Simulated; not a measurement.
## Bi₂Te₃: field-gradient calculation

System: Bi₂Te₃ (5 atoms in the cell).
Method: DFT, PBEsol, PAW with the program's default frozen-core files, scalar-relativistic, no spin polarisation.

The structure derives from an entry of the Crystallography Open Database. It belongs to a series of runs on one base structure; here: equal xx and yy strain of -1 %, PAW files. Figures and captions count atoms from 1; the log counts them from 0 in places.

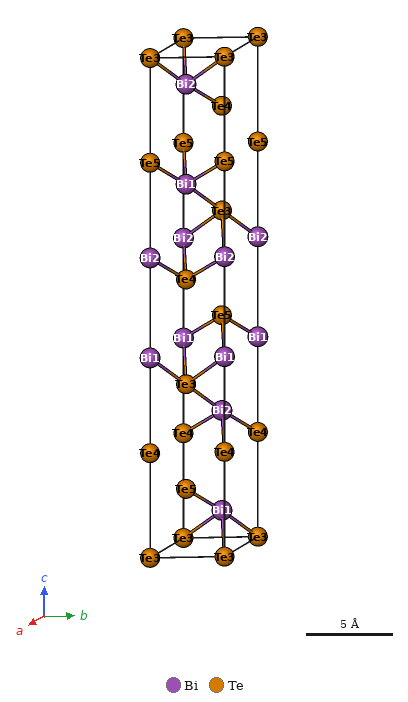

Figure 1. The structure (ball-and-stick view of the cell 3 times as large as that of the calculation, set on its symmetry axes, seen slightly off an axis; atoms are numbered from 1 in the order of the input).

Key numbers:

| quantity | value |
| --- | --- |
| outcome | converged |
| space group (tolerance 0.01 Å) | R-3m (166) |
| electrons treated | 78 |
| free energy | −45189.6524 eV |
| Fermi energy | 9.642 eV |
| pressure | 0.44 GPa |
| field gradient V_zz (10²¹ V/m²) | Bi 2.87, Bi 2.87, Te 10.71, Te 1.72, Te 1.72 |
| largest force (length of the vector) | 0.013 eV/Å |
| hardware | 2 threads of Arm Neoverse V1, 24 GiB of memory available, shared host |
| wall time | 12 s (CPU time 22 s) |
| peak memory | 0.61 GiB |

The program warns: the field gradients leave out spin–orbit coupling. Spin–orbit coupling is left out, which matters for Bi.

Input:
```yaml
crystal:
  lattice:
    - [2.1710705528, 1.2534681681, 10.16567]
    - [-2.1710705528, 1.2534681681, 10.16567]
    - [0.0, -2.5069363362, 10.16567]
  atoms:
    - { symbol: Bi, position: [0.4, 0.4, 0.4] }
    - { symbol: Bi, position: [0.6, 0.6, 0.6] }
    - { symbol: Te, position: [0.0, 0.0, 0.0] }
    - { symbol: Te, position: [0.2095, 0.2095, 0.2095] }
    - { symbol: Te, position: [0.7905, 0.7905, 0.7905] }
kpoints:
  mp_grid: { grid: [7, 7, 7] }
scf:
  occupations: { method: fermi_dirac, width: 0.08 }
hamiltonian:
  xc: pbesol
  pseudopotentials: { kind: paw }
output:
  forces: true
  stress: true
  eigenvalues: true
  efg: { contact_densities: true }
```

Command:
```bash
dft run input.yaml --threads 2 --pin off --max-ram 8192MiB --backend cpu --events-out ev --progress --plain --runs-dir out
```

Output:
```
basis.fft_grid_basis auto: the FFT boxes are laid along the combinations [[1, 0, -1], [0, 1, -1], [0, 0, 1]] of the cell's own vectors, 4.342, 4.342 and 10.470 Å long. The dense box has 30×30×72 points. Along the cell's own vectors, as sized, it would have 72×72×72, 5.76 times as many. Of the 12 symmetry operations that the crystal satisfies within crystal.symmetry.tolerance (time reversal apart; of a slab, those that keep its plane) the dense box along the cell's own vectors carries 12, and the one as laid loses 8 of those. basis.fft_grid_basis: typed keeps the cell's own vectors: state it where this run's energies or levels are differenced outside the engine with another run's, or held beside a run that keeps those vectors.
Te, Bi: output.efg is read without spin–orbit coupling, which moves field gradients at and beside such atoms by some per cent and up to a factor of two; PAW files take it under magnetization.noncollinear and magnetization.spin_orbit
Engine: dft, aarch64-unknown-linux-gnu
Pseudopotentials: kind: paw
Pseudopotential: Bi, paw, valence charge 15, recommended cutoff 420 eV (normal), Bi.paw
Pseudopotential: Te, paw, valence charge 16, recommended cutoff 420 eV (normal), Te.paw
Functional definition: PBEsol
  exchange = pbesol_x
  correlation = pbesol_c
Crystal: 5 atoms, lattice volume = 165.987 Å³
Basis set: ecut = 420 eV, 3243 PW (Γ), FFT grids on a1−a3, a2−a3, a3, exchange–correlation on 60×60×144 points (8 copies of the dense FFT grid, shifted against one another)
Bands: 47, of which v1, the nominal top of the filled ones, is band 39 counted from 1 (38 counted from 0)
Symmetry: 12 space group operations
Space group: R-3m (ITA 166), of the structure as read, at distance tolerance 5.5e-5 Å
k-points: 44 of 343
Non-local potential: Bi, projectors of the file, l = 0: 2, l = 1: 2, l = 2: 2, l = 3: 2
Non-local potential: Te, projectors of the file, l = 0: 2, l = 1: 2, l = 2: 2, l = 3: 2
PAW form: soft (Blöchl's): semilocal exchange-correlation on the pseudo side does not see the compensation charge
PAW frozen core: Bi, regenerated for the run's functional, and the local potential with it (the file was generated under x = pbe(κ = 0.804, μ = 0.2195149727645171), c = pbe(β = 0.06672455060314922))
PAW frozen core: Te, regenerated for the run's functional, and the local potential with it (the file was generated under x = pbe(κ = 0.804, μ = 0.2195149727645171), c = pbe(β = 0.06672455060314922))
PAW one-centre angular grid: Bi, 590 points (default); XC on 64 Gauss nodes
PAW one-centre angular grid: Te, 590 points (default); XC on 64 Gauss nodes
Initial density: superposition of atomic densities (neutral atoms: chi_scale 0, normalization atom), corrected by the library's trained network
Initial wavefunctions: pseudopotential atomic-orbital guess
Functional: x = pbesol(κ = 0.804, μ = 0.12345679012345678), c = pbesol(β = 0.046)
SCF iter   1: F=—  HF=-45189.659119 eV  |F-HF|=—  |Δ(HF+E_count)|=         —  Δρ=2.02e-3  dr2=1.09e-2  ethr=1.77e-3  ⟨swp⟩=9.2  Hψ=8992  notcnv=0
preconditioner: auto → Resta (q_TF=auto, 2.406 Å⁻¹)  ε∞=4.2  [insulator: Δε(μ)=0.245 eV  Ē_g=8.478 eV  σ=0.080 eV  W_gap=0.64  n_scr=42 (ndim 8)  ℏωp=15.3 eV  f_vac=0.012  D(μ)=0.05/eV (n_scr^D=0)  ε∞_Penn≈4.2]
SCF iter   2: F=—  HF=-45189.652659 eV  |F-HF|=—  |Δ(HF+E_count)|=   6.46e-3  Δρ=1.09e-3  dr2=2.03e-3  ethr=1.40e-5  ⟨swp⟩=2.0  Hψ=3480  notcnv=0
SCF iter   3: F=—  HF=-45189.652416 eV  |F-HF|=—  |Δ(HF+E_count)|=   2.43e-4  Δρ=3.17e-4  dr2=5.11e-4  ethr=2.61e-6  ⟨swp⟩=2.0  Hψ=3314  notcnv=0
SCF iter   4: F=—  HF=-45189.652397 eV  |F-HF|=—  |Δ(HF+E_count)|=   1.86e-5  Δρ=1.64e-4  dr2=7.20e-5  ethr=6.55e-7  ⟨swp⟩=1.8  Hψ=2178  notcnv=0
SCF iter   5: F=—  HF=-45189.652395 eV  |F-HF|=—  |Δ(HF+E_count)|=   1.89e-6  Δρ=6.77e-5  dr2=2.00e-5  ethr=9.23e-8  ⟨swp⟩=3.0  Hψ=3964  notcnv=0
SCF iter   6: F=—  HF=-45189.652396 eV  |F-HF|=—  |Δ(HF+E_count)|=   7.37e-7  Δρ=1.87e-5  dr2=1.05e-6  ethr=2.57e-8  ⟨swp⟩=2.5  Hψ=2630  notcnv=0
SCF iter   7: F=-45189.652396 eV  HF=-45189.652396 eV  |F-HF|=1.62e-8  |Δ(HF+E_count)|=   4.15e-7  Δρ=3.87e-6  dr2=3.63e-8  ethr=1.28e-10  ⟨swp⟩=8.1  Hψ=10985  notcnv=0
SCF 1 converged in 7 iterations: F = -45189.652396 eV  dr2 = 3.63e-8
  greatest PAW one-centre occupation: 0.998 electrons in one spin orbital (limit 2), on the Te atom at site 4 (counted from 0), in its partial waves of l = 2
SCF converged after 7 iterations
Free energy (F): -45189.652396 eV
Harris-Foulkes:  -45189.652396 eV  (|F-HF|=1.62e-8)
Internal energy: -45189.650862 eV  (E = F + TS)
E sigma→0 (E₀):  -45189.651629 eV
Entropy (-TS):   -0.001534 eV (-0.307 meV/atom)
Fermi energy:    9.642167 eV
--- Per-component energies (eV) ---
  E_band       = -978.998075
  E_kinetic    = 1146.893781
  E_local      = -6793.804508  (includes V_loc(G=0)·N_el)
  E_nonlocal   = 202.751353
  E_hartree    = 3391.172960
  E_xc         = -672.201947
  E_vxc        = -602.520569  (∫ρ·V_xc dr)
  E_paw        = -34772.354373  (= ΣΔE_a)
  E_vpaw       = -1714.660627  (= ΣTr[D̂ρ^β])
  E_aug_tail   = -0.001487  (compensation charges beyond the density's cutoff)
  E_ewald      = -7693.410592
  E_core_change = 1.303950  (= ΣΔE_core)
  E_smearing   = -0.001534  (= −TS)
  E_closure    = 0.000000  (closes the sum)
  Σ components = -45189.652396   (vs F -45189.652396, Δ=0.00e0)
--- Forces (eV/Å), atoms counted from 1 ---
  atom   1  Bi     0.00000000    -0.00000000    -0.00516393
  atom   2  Bi    -0.00000000     0.00000000     0.00516393
  atom   3  Te    -0.00000000     0.00000000    -0.00000000
  atom   4  Te     0.00000000    -0.00000000     0.01282535
  atom   5  Te    -0.00000000     0.00000000    -0.01282535
  max |Σ_I F_I| component: 2.89e-18 eV/Å
--- Stress (GPa, compression-positive) ---
        0.635147       0.000000      -0.000000
        0.000000       0.635147       0.000000
       -0.000000       0.000000       0.058792
  P = ⅓ Tr σ = 0.4430 GPa (4.430 kbar)
--- PAW observables at the nuclei: V_zz in 10²¹ V/m², potentials from the cell's mean, atoms counted from 1 ---
  atom   1  Bi V_zz =    +2.873576   η = 0.0000   by run symmetry: allowed
            electrostatic potential = -17829.272457 V   contact ρ = 17884135.556645 e/Å³
  atom   2  Bi V_zz =    +2.873576   η = 0.0000   by run symmetry: allowed
            electrostatic potential = -17829.272457 V   contact ρ = 17884135.556645 e/Å³
  atom   3  Te V_zz =   +10.708055   η = 0.0000   by run symmetry: allowed
            electrostatic potential = -8649.248970 V   contact ρ = 1466664.580880 e/Å³
  atom   4  Te V_zz =    +1.715191   η = 0.0000   by run symmetry: allowed
            electrostatic potential = -8649.059426 V   contact ρ = 1466681.313076 e/Å³
  atom   5  Te V_zz =    +1.715191   η = 0.0000   by run symmetry: allowed
            electrostatic potential = -8649.059426 V   contact ρ = 1466681.313076 e/Å³
--- Band table (eV; the first three rows and the last of 44) ---
  k-point 0: bands = ["-27.2193", "-27.2193", "-27.2144", "-27.2124", "-27.2108", "-27.2108", "-27.2089", "-27.2089", "-27.2071", "-27.2071", "-27.0597", "-27.0532", "-27.0532", "-27.0203", "-27.0203", "-13.6701", "-13.6701", "-13.6681", "-13.6681", "-13.6579", "-13.6565", "-13.6539", "-13.6539", "-13.6524", "-13.6524", "-4.0277", "-3.2898", "-2.0679", "0.5102", "0.9906", "7.0919", "7.3270", "7.7416", "7.7416", "7.7710", "7.7710", "8.6243", "8.6243", "9.5126", "9.7681", "10.1360", "10.1360", "11.4570", "11.6025", "11.6025", "14.1745", "14.7367"]
  k-point 1: bands = ["-27.2193", "-27.2191", "-27.2140", "-27.2128", "-27.2109", "-27.2107", "-27.2089", "-27.2087", "-27.2071", "-27.2070", "-27.0596", "-27.0533", "-27.0532", "-27.0203", "-27.0200", "-13.6722", "-13.6699", "-13.6680", "-13.6660", "-13.6567", "-13.6554", "-13.6544", "-13.6534", "-13.6531", "-13.6517", "-3.8429", "-3.1322", "-1.9345", "0.3519", "0.8452", "6.2484", "6.3618", "7.0998", "7.1262", "7.8185", "8.1338", "8.3678", "8.4733", "8.8208", "10.7240", "10.8140", "10.8942", "11.4259", "11.4875", "12.1504", "13.6885", "14.3551"]
  k-point 2: bands = ["-27.2193", "-27.2186", "-27.2138", "-27.2133", "-27.2109", "-27.2105", "-27.2087", "-27.2080", "-27.2072", "-27.2068", "-27.0593", "-27.0535", "-27.0533", "-27.0202", "-27.0194", "-13.6775", "-13.6748", "-13.6651", "-13.6627", "-13.6584", "-13.6562", "-13.6515", "-13.6506", "-13.6495", "-13.6493", "-3.3032", "-2.7047", "-1.5833", "-0.2497", "0.4115", "5.0931", "5.7098", "6.0146", "6.5852", "7.0456", "7.1642", "8.3820", "8.5182", "8.8086", "10.4213", "10.8481", "11.0121", "12.1494", "12.3236", "12.9700", "13.5939", "14.8635"]
  k-point 43: bands = ["-27.2193", "-27.2191", "-27.2140", "-27.2128", "-27.2109", "-27.2107", "-27.2089", "-27.2087", "-27.2071", "-27.2070", "-27.0596", "-27.0533", "-27.0532", "-27.0203", "-27.0200", "-13.6722", "-13.6699", "-13.6680", "-13.6660", "-13.6566", "-13.6554", "-13.6544", "-13.6534", "-13.6531", "-13.6517", "-3.6998", "-3.4330", "-1.4716", "-0.3858", "1.3099", "6.1308", "6.5922", "7.2156", "7.2811", "7.4550", "7.6280", "8.3771", "8.7254", "9.2791", "10.1047", "10.4343", "11.0888", "11.7347", "11.8299", "12.1882", "13.9941", "14.5756"]
```
